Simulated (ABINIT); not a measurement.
# Quasiparticle gap of Mg2Si (Fm-3m) in ABINIT, part 2 of 3

How does a plane-wave GW calculation on Mg2Si (Fm-3m) run from the first input to the gap?

ABINIT 10.8.3; LDA and many-body steps on it, plane waves. Known limits of the many-body steps: not at the basis limit; mesh may overstate the screening; coarse k mesh.

So far. Step 2 (Ground state): The gap is indirect, with the least direct gap 1.56 eV higher.

**3. Bands along the symmetry lines**

Level of this step: DFT, LDA, plane waves, norm-conserving pseudopotentials (ABINIT).

The cheap functional maps the bands first; the places of the edges decide which points the dearer methods must see.

File run.abi:

```
acell 3*1.0 Angstrom
rprim 
  -0.000000000000 3.175000000000 3.175000000000
  3.175000000000 -0.000000000000 3.175000000000
  3.175000000000 3.175000000000 -0.000000000000
ntypat 2
znucl 12 14
natom 3
typat 1 1 2
xred 
  0.250000000000 0.250000000000 0.250000000000
  0.750000000000 0.750000000000 0.750000000000
  0.000000000000 0.000000000000 0.000000000000
pp_dirpath "pseudos"
pseudos "Mg.upf, Si.upf"
ecut 38
iscf -2
irdden 1
kptopt 0
nkpt 50
kpt 
  0.00000000 0.00000000 0.00000000
  0.06250000 0.00000000 0.06250000
  0.12500000 0.00000000 0.12500000
  0.18750000 0.00000000 0.18750000
  0.25000000 0.00000000 0.25000000
  0.31250000 0.00000000 0.31250000
  0.37500000 0.00000000 0.37500000
  0.43750000 0.00000000 0.43750000
  0.50000000 0.00000000 0.50000000
  0.51562500 0.03125000 0.51562500
  0.53125000 0.06250000 0.53125000
  0.54687500 0.09375000 0.54687500
  0.56250000 0.12500000 0.56250000
  0.57812500 0.15625000 0.57812500
  0.59375000 0.18750000 0.59375000
  0.60937500 0.21875000 0.60937500
  0.62500000 0.25000000 0.62500000
  0.37500000 0.37500000 0.75000000
  0.32812500 0.32812500 0.65625000
  0.28125000 0.28125000 0.56250000
  0.23437500 0.23437500 0.46875000
  0.18750000 0.18750000 0.37500000
  0.14062500 0.14062500 0.28125000
  0.09375000 0.09375000 0.18750000
  0.04687500 0.04687500 0.09375000
  0.00000000 0.00000000 0.00000000
  0.06250000 0.06250000 0.06250000
  0.12500000 0.12500000 0.12500000
  0.18750000 0.18750000 0.18750000
  0.25000000 0.25000000 0.25000000
  0.31250000 0.31250000 0.31250000
  0.37500000 0.37500000 0.37500000
  0.43750000 0.43750000 0.43750000
  0.50000000 0.50000000 0.50000000
  0.50000000 0.46875000 0.53125000
  0.50000000 0.43750000 0.56250000
  0.50000000 0.40625000 0.59375000
  0.50000000 0.37500000 0.62500000
  0.50000000 0.34375000 0.65625000
  0.50000000 0.31250000 0.68750000
  0.50000000 0.28125000 0.71875000
  0.50000000 0.25000000 0.75000000
  0.50000000 0.21875000 0.71875000
  0.50000000 0.18750000 0.68750000
  0.50000000 0.15625000 0.65625000
  0.50000000 0.12500000 0.62500000
  0.50000000 0.09375000 0.59375000
  0.50000000 0.06250000 0.56250000
  0.50000000 0.03125000 0.53125000
  0.50000000 0.00000000 0.50000000
istwfk *1
nband 22
nbdbuf 5
tolwfr 1e-07
nstep 50
prtwf 0
prtvol 0
indata_prefix "in"
outdata_prefix "out"
tmpdata_prefix "tmp"
```

Run with:

```
> OMP_NUM_THREADS=1 mpirun -n 4 abinit run.abi > log
```

Numbers of over 12 decimals in the logs are rounded to 6 here.

The program printed:

```text
.Version 10.8.3 of ABINIT. v10.8.2 released Aug 2026.

 Symmetries : space group Fm -3 m (#225); Bravais cF (face-center cubic)
[... echo of the input left out ...]
== DATASET  1 ==================================================================
-   mpi_nproc: 4, omp_nthreads: 1 (-1 if OMP is not activated)

--- !DatasetInfo
iteration_state: {dtset: 1, }
dimensions: {natom: 3, nkpt: 50, mband: 22, nsppol: 1, nspinor: 1, nspden: 1, mpw: 4909, }
cutoff_energies: {ecut:  38.0, pawecutdg:  -1.0, }
electrons: {nelect:   2.40000000E+01, charge:   0.00000000E+00, occopt:   1.00000000E+00, tsmear:   1.00000000E-02, }

 Real(R)+Recip(G) space primitive vectors, cartesian coordinates (Bohr,Bohr^-1):
 R(1)=  0.0000000  5.9998804  5.9998804  G(1)= -0.0833350  0.0833350  0.0833350
 R(2)=  5.9998804  0.0000000  5.9998804  G(2)=  0.0833350 -0.0833350  0.0833350
 R(3)=  5.9998804  5.9998804  0.0000000  G(3)=  0.0833350  0.0833350 -0.0833350
 Unit cell volume ucvol=  4.3197418E+02 bohr^3
 Angles (23,13,12)=  6.00000000E+01  6.00000000E+01  6.00000000E+01 degrees

 getcut: wavevector=  0.0000  0.0000  0.0000  ngfft=  48  48  48
         ecut(hartree)=     38.000   => boxcut(ratio)=   2.03858

--- Pseudopotential description ------------------------------------------------
- Mg Generated using ONCVPSP code by D. R. Hamann
- 12.00000  10.00000  180309                  znucl, zion, pspdat
12 -1012 1 -1 1510                            pspcod,pspxc,lmax,lloc,mmax
     nproj     2     2     0
  pspatm : epsatm=    9.23542517
         --- l  ekb(1:nproj) -->
             0    2.239033   -0.828749
             1   -6.545315   -2.523783
 pspatm: atomic psp has been read  and splines computed

- Si Generated using ONCVPSP code by D. R. Hamann
- 14.00000   4.00000  180309                  znucl, zion, pspdat
12 -1012 2 -1 1510                            pspcod,pspxc,lmax,lloc,mmax
     nproj     2     2     2
  pspatm : epsatm=    6.67003958
         --- l  ekb(1:nproj) -->
             0    5.565958    0.856966
[...]
pspatm: atomic psp has been read  and splines computed

--------------------------------------------------------------------------------

================================================================================
 prteigrs : about to open file out_EIG
 Non-SCF case, kpt    1 (  0.00000  0.00000  0.00000), residuals and eigenvalues=
  1.62E-08  2.45E-08  9.05E-09  5.14E-08  6.78E-08  8.82E-09  1.60E-08  4.36E-08
  1.79E-08  2.72E-08  3.60E-08  2.10E-08  2.14E-08  2.74E-08  2.28E-08  7.93E-08
  1.29E-08  1.89E-08  3.48E-08  2.01E-08  7.60E-08  1.85E-07
 -2.6173E+00 -2.6171E+00 -1.4205E+00 -1.4205E+00 -1.4205E+00 -1.4199E+00
 -1.4199E+00 -1.4199E+00 -1.8449E-01  1.5124E-01  1.5124E-01  1.5124E-01
[...]
3.7926E-01  4.1596E-01  4.1596E-01  4.1596E-01
 Non-SCF case, kpt    2 (  0.06250  0.00000  0.06250), residuals and eigenvalues=
[...]
3.8856E-01  4.1926E-01  4.1926E-01  4.3589E-01
 Non-SCF case, kpt    3 (  0.12500  0.00000  0.12500), residuals and eigenvalues=
[...]
4.1275E-01  4.2928E-01  4.2928E-01  4.6396E-01
[...]
Non-SCF case, kpt   49 (  0.50000  0.03125  0.53125), residuals and eigenvalues=
[...]
Non-SCF case, kpt   50 (  0.50000  0.00000  0.50000), residuals and eigenvalues=
[...]
--- !ResultsGS
iteration_state: {dtset: 1, }
comment   : Summary of ground state results
lattice_vectors:
- [ -0.0000000,   5.9998804,   5.9998804, ]
- [  5.9998804,  -0.0000000,   5.9998804, ]
- [  5.9998804,   5.9998804,  -0.0000000, ]
lattice_lengths: [   8.48511,    8.48511,    8.48511, ]
lattice_angles: [ 60.000,  60.000,  60.000, ] # degrees, (23, 13, 12)
lattice_volume:   4.3197418E+02
convergence: {deltae:  0.000E+00, res2:  0.000E+00, residm:  9.902E-08, diffor:  0.000E+00, }
etotal    :  -1.22838679E+02
entropy   :   0.00000000E+00
fermie    :   1.51242245E-01
cartesian_stress_tensor: null
pressure_GPa: null
xred      :
- [  2.5000E-01,   2.5000E-01,   2.5000E-01, Mg]
- [  7.5000E-01,   7.5000E-01,   7.5000E-01, Mg]
- [  0.0000E+00,   0.0000E+00,   0.0000E+00, Si]
cartesian_forces: null
force_length_stats: {min: null, max: null, mean: null, }

 Integrated electronic density in atomic spheres:
 ------------------------------------------------
 Atom  Sphere_radius  Integrated_density
[...]
================================================================================

 ----iterations are completed or convergence reached----

 Mean square residual over all n,k,spin=   36.498E-09; max=  99.023E-09
 reduced coordinates (array xred) for    3 atoms
[...]
0.750000000000      0.750000000000      0.750000000000
       0.000000000000      0.000000000000      0.000000000000

 cartesian coordinates (angstrom) at end:
[...]
2      4.762500     4.762500     4.762500
    3      0.000000     0.000000     0.000000
 length scales=  1.889726125908  1.889726125908  1.889726125908 bohr
              =  1.000000000000  1.000000000000  1.000000000000 angstroms
 prteigrs : about to open file out_EIG
 Eigenvalues (hartree) for nkpt=  50  k points:
 kpt#   1, nband= 22, wtk=  1.00000, kpt=  0.0000  0.0000  0.0000 (reduced coord)
[...]
kpt#   2, nband= 22, wtk=  1.00000, kpt=  0.0625  0.0000  0.0625 (reduced coord)
[...]
kpt#   3, nband= 22, wtk=  1.00000, kpt=  0.1250  0.0000  0.1250 (reduced coord)
[...]
kpt#  49, nband= 22, wtk=  1.00000, kpt=  0.5000  0.0313  0.5313 (reduced coord)
[...]
0.44036    0.45785    0.47477    0.49824    0.50421    0.54889
 kpt#  50, nband= 22, wtk=  1.00000, kpt=  0.5000  0.0000  0.5000 (reduced coord)
  -2.61721   -2.61717   -1.42059   -1.42051   -1.42051   -1.41984   -1.41984   -1.41978
  -0.11118   -0.01332    0.07934    0.07934    0.15705    0.16223    0.43883    0.43883
   0.45776    0.45776    0.46877    0.48696    0.49878    0.54475

== END DATASET(S) ==============================================================
================================================================================

 -outvars: echo values of variables after computation  --------
            nband          22
             nkpt          50
          spgroup         225
 [... the other variables as echoed above ...]

 Calculation completed.
```

Elapsed: 17 s, on 4 MPI ranks of Arm Neoverse V1, shared host; peak memory 0.35 GiB.

Numbers from this step:

| Property | Result |
| --- | --- |
| gap | 0.1581 eV |
| k of the valence top | 0, 0, 0 |
| k of the conduction bottom | 0.5, 0, 0.5 |
| least direct gap | 1.714 eV |

The gap is 0.158 eV, as in the run before at this level.

Electronic bands along the path, in eV, zero at the top of the highest filled band:

```csv
point,band 9,band 10,band 11,band 12,band 13,band 14,band 15,band 16
Γ,-9.14,0.00,0.00,0.00,1.71,2.50,2.50,2.50
X,-7.14,-4.48,-1.96,-1.96,0.16,0.30,7.83,7.83
U,-7.16,-4.05,-3.47,-1.64,0.62,2.92,5.82,5.97
jump to K,-7.16,-4.05,-3.47,-1.64,0.62,2.92,5.82,5.97
Γ,-9.14,0.00,0.00,0.00,1.71,2.50,2.50,2.50
L,-7.70,-4.79,-0.71,-0.71,1.12,2.51,2.51,4.91
W,-7.09,-3.64,-3.64,-2.67,2.65,3.48,3.48,3.83
X,-7.14,-4.48,-1.96,-1.96,0.16,0.30,7.83,7.83
```

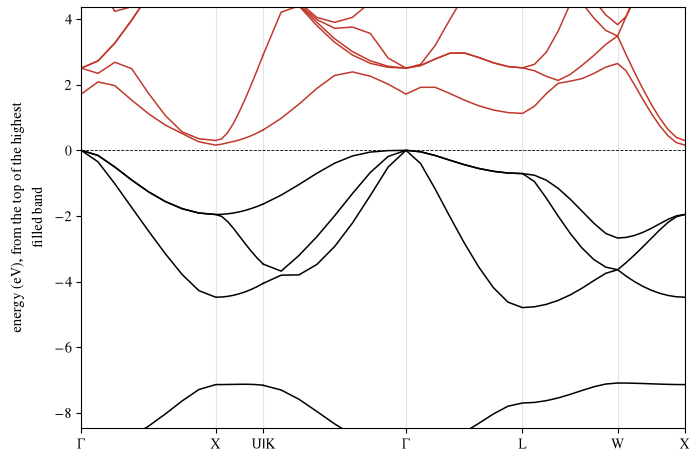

Electronic bands along the path; lines of filled and empty bands in two colours.

**4. Empty states on the mesh, 4×4×4 mesh, 1182 bands**

The sums over transitions need many empty states on a uniform mesh; this step solves for them.

File run.abi:

```
acell 3*1.0 Angstrom
rprim 
  -0.000000000000 3.175000000000 3.175000000000
  3.175000000000 -0.000000000000 3.175000000000
  3.175000000000 3.175000000000 -0.000000000000
ntypat 2
znucl 12 14
natom 3
typat 1 1 2
xred 
  0.250000000000 0.250000000000 0.250000000000
  0.750000000000 0.750000000000 0.750000000000
  0.000000000000 0.000000000000 0.000000000000
pp_dirpath "pseudos"
pseudos "Mg.upf, Si.upf"
ecut 38
ngkpt 4 4 4
nshiftk 1
shiftk 0 0 0
kptopt 1
chksymbreak 0
irdden 1
istwfk *1
nband 1182
prtvol 0
optdriver 6
gwr_task "HDIAGO"
paral_kgb 0
occopt 1
indata_prefix "in"
outdata_prefix "out"
tmpdata_prefix "tmp"
```

The program printed:

```text
[banner, memory and clock lines left out]
.Version 10.8.3 of ABINIT. v10.8.2 released Aug 2026.

 Symmetries : space group Fm -3 m (#225); Bravais cF (face-center cubic)
[... echo of the input left out ...]
== DATASET  1 ==================================================================
-   mpi_nproc: 4, omp_nthreads: 1 (-1 if OMP is not activated)

--- !DatasetInfo
iteration_state: {dtset: 1, }
dimensions: {natom: 3, nkpt: 8, mband: 1182, nsppol: 1, nspinor: 1, nspden: 1, mpw: 4909, }
cutoff_energies: {ecut:  38.0, pawecutdg:  -1.0, }
electrons: {nelect:   2.40000000E+01, charge:   0.00000000E+00, occopt:   1.00000000E+00, tsmear:   1.00000000E-02, }

.Using double precision arithmetic; gwpc =  8

- Reading GS density from: in_DEN

--- Pseudopotential description ------------------------------------------------
- Mg Generated using ONCVPSP code by D. R. Hamann
- 12.00000  10.00000  180309                  znucl, zion, pspdat
12 -1012 1 -1 1510                            pspcod,pspxc,lmax,lloc,mmax
     nproj     2     2     0
  pspatm : epsatm=    9.23542517
         --- l  ekb(1:nproj) -->
             0    2.239033   -0.828749
             1   -6.545315   -2.523783
 pspatm: atomic psp has been read  and splines computed

- Si Generated using ONCVPSP code by D. R. Hamann
- 14.00000   4.00000  180309                  znucl, zion, pspdat
12 -1012 2 -1 1510                            pspcod,pspxc,lmax,lloc,mmax
     nproj     2     2     2
  pspatm : epsatm=    6.67003958
         --- l  ekb(1:nproj) -->
             0    5.565958    0.856966
             1    2.726111    0.629828
             2   -2.124804   -0.444604
 pspatm: atomic psp has been read  and splines computed

   6.03381358E+02                                ecore*ucvol(ha*bohr**3)

 Total charge density [el/Bohr^3]
)     Maximum=    3.3706E+00  at reduced coord.    0.7292    0.7708    0.7917
)     Minimum=    1.2925E-03  at reduced coord.    0.0000    0.0000    0.0000
   Integrated=    2.4000E+01

 === KS gaps after direct diagonalization ===
 Indirect band gap semiconductor
 Fundamental gap:     0.158 (eV)
   VBM:     4.116 (eV) at k: [ 0.0000E+00,  0.0000E+00,  0.0000E+00]
   CBM:     4.274 (eV) at k: [ 5.0000E-01,  5.0000E-01,  0.0000E+00]
 Direct gap:         1.713 (eV) at k: [ 0.0000E+00,  0.0000E+00,  0.0000E+00]

== END DATASET(S) ==============================================================

 -outvars: echo values of variables after computation  --------
           etotal      0.0000000000E+00
            nband        1182
             nkpt           8
          spgroup         225
 [... the other variables as echoed above ...]

 Calculation completed.
```

The job ended after 2.9 min (4 MPI ranks; peak memory 5.6 GiB).

Numbers from this step:

| Item | Value |
| --- | --- |
| gap | 0.1581 eV |
| k of the valence top | 0, 0, 0 |
| k of the conduction bottom | 0.5, 0.5, 0 |
| least direct gap | 1.713 eV |
| k points computed | 8 |
| lowest point of the top converged band, above the valence top | 385.8614 eV |

On this mesh the gap is 0.158 eV.

**5. Screening, 4×4×4 mesh, 813 bands, screening to 390.5 eV**

The RPA dielectric matrix is built and inverted for each q.

This step: RPA screening on LDA, plane waves, norm-conserving pseudopotentials.

run.abi, as its differences from that of step 4:

```diff
@@ -21,10 +21,11 @@
 chksymbreak 0
-irdden 1
 istwfk *1
-nband 1182
-prtvol 0
-optdriver 6
-gwr_task "HDIAGO"
-paral_kgb 0
 occopt 1
+irdwfk 1
+optdriver 3
+nband 813
+ecuteps 14.35
+inclvkb 2
+awtr 1
+symchi 1
 indata_prefix "in"
```

The program printed:

```text
.Version 10.8.3 of ABINIT. v10.8.2 released Aug 2026.

 Symmetries : space group Fm -3 m (#225); Bravais cF (face-center cubic)
[... echo of the input left out ...]
== DATASET  1 ==================================================================
-   mpi_nproc: 4, omp_nthreads: 1 (-1 if OMP is not activated)

--- !DatasetInfo
iteration_state: {dtset: 1, }
dimensions: {natom: 3, nkpt: 8, mband: 813, nsppol: 1, nspinor: 1, nspden: 1, mpw: 4909, }
cutoff_energies: {ecut:  38.0, pawecutdg:  -1.0, }
electrons: {nelect:   2.40000000E+01, charge:   0.00000000E+00, occopt:   1.00000000E+00, tsmear:   1.00000000E-02, }

 SCREENING: Calculation of the susceptibility and dielectric matrices

 Based on a program developped by R.W. Godby, V. Olevano, G. Onida, and L. Reining.
 Incorporated in ABINIT by V. Olevano, G.-M. Rignanese, and M. Torrent.
.Using double precision arithmetic ; gwpc =  8

[... cell and pseudopotentials left out ...]
--------------------------------------------------------------------------------

 ==== K-mesh for the wavefunctions ====
 Number of points in the irreducible wedge :     8
[... list of points left out ...]
 Together with 48 symmetry operations and time-reversal symmetry
 yields    64 points in the full Brillouin Zone.

 ==== Q-mesh for the screening function ====
 Number of points in the irreducible wedge :     8
[... list of points left out ...]
 Together with 48 symmetry operations and time-reversal symmetry
 yields    64 points in the full Brillouin Zone.

 setmesh: FFT mesh size selected  =    40x   40x   40
          total number of points  =        64000

 vcoul_init : cutoff-mode = AUXILIARY_FUNCTION
 q-points for optical limit:   1
     1)      0.000010    0.000020    0.000030

- screening: taking advantage of time-reversal symmetry
- Maximum band index for partially occupied states nbvw = 12
- Remaining bands to be divided among processors   nbcw = 801
- Number of bands treated by each node ~200

 Number of electrons calculated from density =   24.0000; Expected =   24.0000
 average of density, n =  0.055559
 r_s =    1.6257
 omega_plasma =   22.7370 [eV]

 calculating chi0 at frequencies [eV] :
  1    0.000000E+00    0.000000E+00
  2    0.000000E+00    2.273696E+01

--------------------------------------------------------------------------------
  q-point number  1        q = ( 0.000000, 0.000000, 0.000000) [r.l.u.]
--------------------------------------------------------------------------------
[... chi0 elements left out ...]
 For q-point:  0.000010 0.000020 0.000030
  dielectric constant =  30.8944
  dielectric constant without local fields =  35.1142

  Average fulfillment of the sum rule on Im[epsilon] for q-point    1 :    101.36  [%]
[... wings left out ...]
  q-point number  2        q = ( 0.250000, 0.000000, 0.000000) [r.l.u.]
--------------------------------------------------------------------------------
[... chi0 elements left out ...]
  Average fulfillment of the sum rule on Im[epsilon] for q-point    2 :    104.88  [%]

 [... 6 further q-points ...]
```

Run time: 34 min. Hardware: 4 MPI ranks; peak memory 8.1 GiB.

This step gave:

```
ε∞ with local fields, on this mesh, along the program's q direction : 30.89
the same without local fields                                       : 35.11
plasma frequency                                                    : 22.74 eV
plane waves in the screening matrix                                 : 1139
```

Local fields lower ε∞ by 12 %.

[end of part 2 of 3]

[Paths, hosts, dates, memory and timing lines, banners, echoed tables and standing remarks are left out of the program output.]

[Logs are printed without paths, hosts, clocks, repeated set-up lines and the standing remarks that a program may print on its own settings, such as how far it seeks lower states.]

[Runs of the session that timed out or met a known fault of the program may be left out.]

[Hosts, paths, dates, database ids (printed as entryN), source tags and the programs' standing remarks are cut or masked in the printed files.]

[G0W0 gaps are taken among the corrected bands and points alone; a level outside them can change the order at an edge.]

[Where the unnamed code stands beside ABINIT at settings called matched, ABINIT's density can come from a denser mesh and the files from another edition; pairs whose starting gaps differed by over 0.03 eV were left out, so agreement reads better than it is.]
